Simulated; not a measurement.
# Run report: RbCl, single-point calculation

System: RbCl (2 atoms in the cell).
Method: DFT PBE, scalar-relativistic, plane waves, PAW, no spin polarisation.

The structure derives from a Materials Project entry. Figures and captions count atoms from 1; the log counts them from 0 in places.

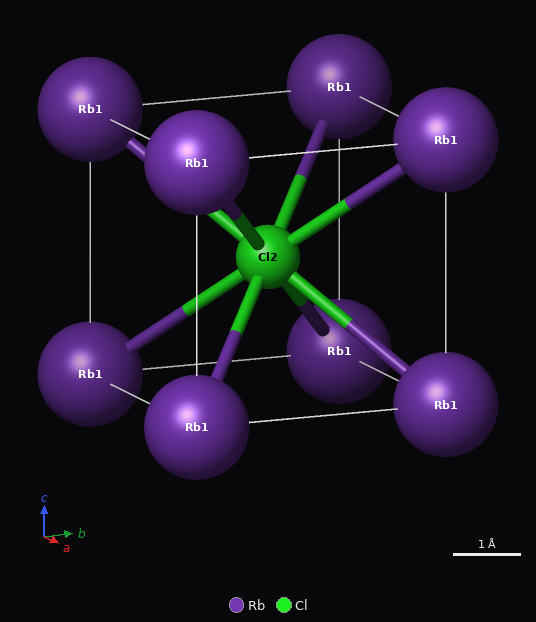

**Figure 1.** The structure (ball-and-stick view of the cell of the calculation, seen slightly off an axis; atoms are numbered from 1 in the order of the input). Near neighbours in the crystal (not all of them lie inside the picture): Rb has 8 Cl at 3.53 Å; Cl has 8 Rb at 3.53 Å.

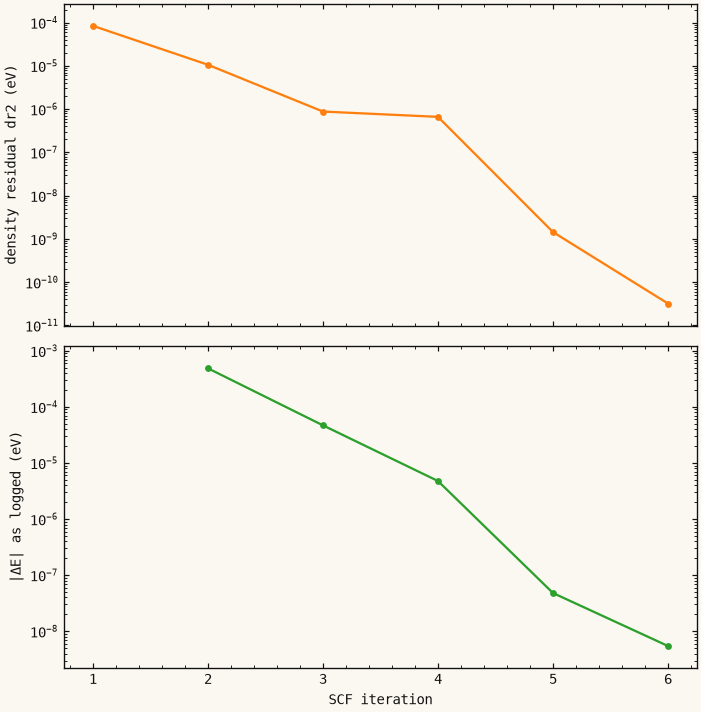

**Figure 2.** Convergence of the self-consistent field: density residual dr2 and size of the energy change against the SCF iteration. The residual falls at every step.

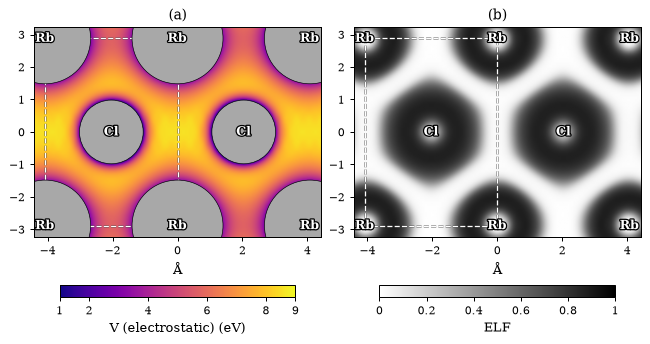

**Figure 3.** (a) electrostatic potential energy of an electron; (b) electron localisation function on the (101̄) plane of the conventional cell. Grey discs, where drawn, cover atomic cores. The section cuts through Rb and Cl sites. Rb–Cl (3.53 Å): the ELF is about 0.05 at the midpoint, as expected for ionic bonding with no shared pair. The strong features right at Rb lie inside the PAW spheres (semicore, d or f shells) and say nothing about bonding. Outside the cores the potential energy rises away from the atoms and is highest about 1.8 Å from the nearest atoms; outside the discs it spans about 7 eV, and its zero is arbitrary. Core electrons are frozen (PAW), so the fields are smoothed inside the atomic spheres.

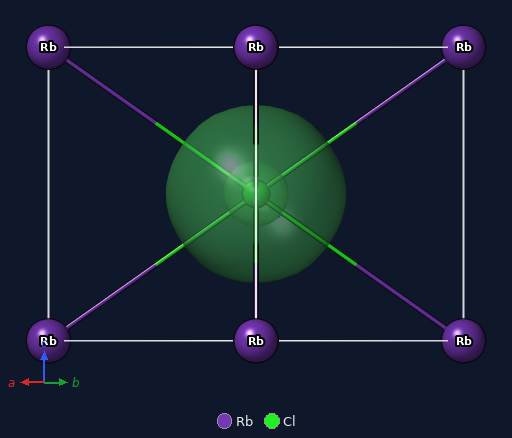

**Figure 4.** Isosurface of the ELF at 0.75 (green), seen along [110]. Only the valence region is drawn (cores and ρ < 0.01 e/Å³ removed). Sticks mark near contacts. The outline is the cell set on symmetry axes. Along the contacts the grid gives the following. Rb–Cl (3.53 Å): the ELF is about 0.05 at the midpoint (ionic bonding with no shared pair).

The input that produced these results follows, with the program's output.

## The input
```yaml
crystal:
  lattice:
    - [4.0768876046, 0.0, 0.0]
    - [0.0, 4.0768876046, 0.0]
    - [0.0, 0.0, 4.0768876046]
  atoms:
    - { symbol: Rb, position: [0.0, 0.0, 0.0] }
    - { symbol: Cl, position: [0.5, 0.5, 0.5] }
basis:
  ecutwfc: 420
kpoints:
  mp_grid: { grid: [6, 6, 6] }
hamiltonian:
  xc: pbe
  pseudopotentials: { kind: paw }
scf:
  occupations: { method: gaussian, width: 0.05 }
output:
  forces: true
  stress: true
  eigenvalues: true
  write_density: true
  write_potential: true
  elf: true
  volumetric_format: npy
```

Command:
```bash
dft run input.yaml --threads 1 --pin off --max-ram 2048MiB --backend cpu --events-out ev --progress --plain --runs-dir out
```

## Output
```
Engine: dft, aarch64-unknown-linux-gnu
Pseudopotentials: kind: paw
Pseudopotential: Rb, paw, valence charge 9, recommended cutoff 420 eV (normal), Rb.paw
Pseudopotential: Cl, paw, valence charge 7, recommended cutoff 420 eV (normal), Cl.paw
Functional definition: PBE
  parameter kappa = 0.804
  parameter beta = 0.06672455060314922
  exchange = pbe_x(kappa = kappa, mu = beta*pi^2/3)
  correlation = pbe_c(beta = beta)
Crystal: 2 atoms, lattice volume = 67.762 Å³
Basis set: ecut = 420 eV, 1357 PW (Γ), exchange–correlation on 60×60×60 points (8 copies of the dense FFT grid, shifted against one another)
Bands: 12, of which v1, the nominal top of the filled ones, is band 8 counted from 1 (7 counted from 0)
Symmetry: 48 space group operations
Space group: Pm-3m (ITA 221), of the structure as read, at distance tolerance 4.1e-5 Å
k-points: 20 of 216
Non-local potential: Rb, projectors of the file, l = 0: 3, l = 1: 2, l = 2: 2
Non-local potential: Cl, projectors of the file, l = 0: 2, l = 1: 2, l = 2: 2
PAW form: soft (Blöchl's): semilocal exchange-correlation on the pseudo side does not see the compensation charge
PAW one-centre angular grid: Rb, 110 points (default); XC on 64 Gauss nodes
PAW one-centre angular grid: Cl, 110 points (default); XC on 64 Gauss nodes
Initial density: superposition of atomic densities (neutral atoms: chi_scale 0, normalization atom), corrected by the library's trained network
Initial wavefunctions: pseudopotential atomic-orbital guess
Functional: x = pbe(κ = 0.804, μ = 0.2195149727645171), c = pbe(β = 0.06672455060314922)
SCF iter   1: F=—  HF=-4350.632303 eV  |F-HF|=—  |Δ(HF+E_count)|=         —  Δρ=3.24e-4  dr2=8.42e-5  ethr=1.77e-3  ⟨swp⟩=8.2  Hψ=1713  notcnv=0
preconditioner: auto → none  [insulator: Δε(μ)=4.528 eV  Ē_g=13.694 eV  σ=0.050 eV  W_gap=1.00  n_scr=6 (ndim 8)  ℏωp=16.9 eV  f_vac=0.000  D(μ)=0.00/eV (n_scr^D=0)  ε∞_Penn≈2.5]
SCF iter   2: F=—  HF=-4350.632792 eV  |F-HF|=—  |Δ(HF+E_count)|=   4.88e-4  Δρ=1.34e-4  dr2=1.06e-5  ethr=5.26e-7  ⟨swp⟩=3.2  Hψ=684  notcnv=0
SCF iter   3: F=—  HF=-4350.632839 eV  |F-HF|=—  |Δ(HF+E_count)|=   4.69e-5  Δρ=4.29e-5  dr2=8.79e-7  ethr=6.65e-8  ⟨swp⟩=2.0  Hψ=380  notcnv=0
SCF iter   4: F=—  HF=-4350.632843 eV  |F-HF|=—  |Δ(HF+E_count)|=   4.77e-6  Δρ=2.25e-5  dr2=6.63e-7  ethr=5.49e-9  ⟨swp⟩=2.0  Hψ=380  notcnv=0
iter 5 did not close the SCF: its close was put off for the readings that it lacked (scf_convergence_deferred on its scf_iter line)
SCF iter   5: F=-4350.632843 eV  HF=-4350.632843 eV  |F-HF|=4.43e-9  |Δ(HF+E_count)|=   4.80e-8  Δρ=1.90e-6  dr2=1.44e-9  ethr=4.15e-9  ⟨swp⟩=2.0  Hψ=372  notcnv=0
SCF iter   6: F=-4350.632843 eV  HF=-4350.632843 eV  |F-HF|=6.09e-11  |Δ(HF+E_count)|=   5.45e-9  Δρ=2.71e-7  dr2=3.21e-11  ethr=8.99e-12  ⟨swp⟩=6.3  Hψ=1551  notcnv=0
SCF 1 converged in 6 iterations: F = -4350.632843 eV  dr2 = 3.21e-11
  greatest PAW one-centre occupation: 0.973 electrons in one spin orbital (limit 2), on the Rb atom at site 0 (counted from 0), in its partial waves of l = 0
SCF converged after 6 iterations
Free energy (F): -4350.632843 eV
Harris-Foulkes:  -4350.632843 eV  (|F-HF|=6.09e-11)
Internal energy: -4350.632843 eV  (E = F + TS)
E sigma→0 (E₀):  -4350.632843 eV
Fermi energy:    4.087208 eV
--- Per-component energies (eV) ---
  E_band       = -100.841509
  E_kinetic    = 353.782918
  E_local      = -758.136973  (includes V_loc(G=0)·N_el)
  E_nonlocal   = 201.384383
  E_hartree    = 197.917395
  E_xc         = -238.475000
  E_vxc        = -259.884354  (∫ρ·V_xc dr)
  E_paw        = -3277.270794  (= ΣΔE_a)
  E_vpaw       = -33.822288  (= ΣTr[D̂ρ^β])
  E_aug_tail   = 0.000089  (compensation charges beyond the density's cutoff)
  E_ewald      = -829.834861
  E_smearing   = -0.000000  (= −TS)
  E_closure    = 0.000000  (closes the sum)
  Σ components = -4350.632843   (vs F -4350.632843, Δ=0.00e0)
--- Forces (eV/Å), atoms counted from 1 ---
  atom   1  Rb    -0.00000000    -0.00000000     0.00000000
  atom   2  Cl     0.00000000    -0.00000000     0.00000000
  max |Σ_I F_I| component: 4.08e-30 eV/Å
--- Stress (GPa, compression-positive) ---
       -0.802743       0.000000       0.000000
        0.000000      -0.802743       0.000000
       -0.000000       0.000000      -0.802743
  P = ⅓ Tr σ = -0.8027 GPa (-8.027 kbar)
--- Band table (eV; the first three rows and the last of 20) ---
  k-point 0: bands = ["-22.9388", "-10.4272", "-6.8841", "-6.8841", "-6.8841", "1.7222", "1.7222", "1.7222", "6.3531", "8.1079", "8.1079", "12.4130"]
  k-point 1: bands = ["-22.9332", "-10.4272", "-6.9333", "-6.8725", "-6.8725", "1.3623", "1.7074", "1.7074", "6.9359", "8.3084", "8.6020", "12.2476"]
  k-point 2: bands = ["-22.9219", "-10.4294", "-7.0236", "-6.8493", "-6.8493", "0.7780", "1.6763", "1.6763", "8.2279", "8.8498", "9.5422", "12.0569"]
  k-point 19: bands = ["-22.8752", "-10.1955", "-7.1267", "-7.1267", "-7.1267", "0.8215", "0.8215", "0.8215", "11.0100", "11.0100", "11.0100", "11.0560"]
```

## Summary

```tsv
quantity	value
outcome	converged
space group (tolerance 0.01 Å)	Pm-3m (221)
electrons treated	16
free energy	−4350.6328 eV
Fermi energy	4.087 eV
gap on the k-point mesh	4.53 eV
pressure	−0.80 GPa
largest force (length of the vector)	under 0.001 eV/Å
hardware	1 thread of Arm Neoverse N1, 98 GiB of memory available, shared host
wall time	2.8 s
peak memory	0.29 GiB
```
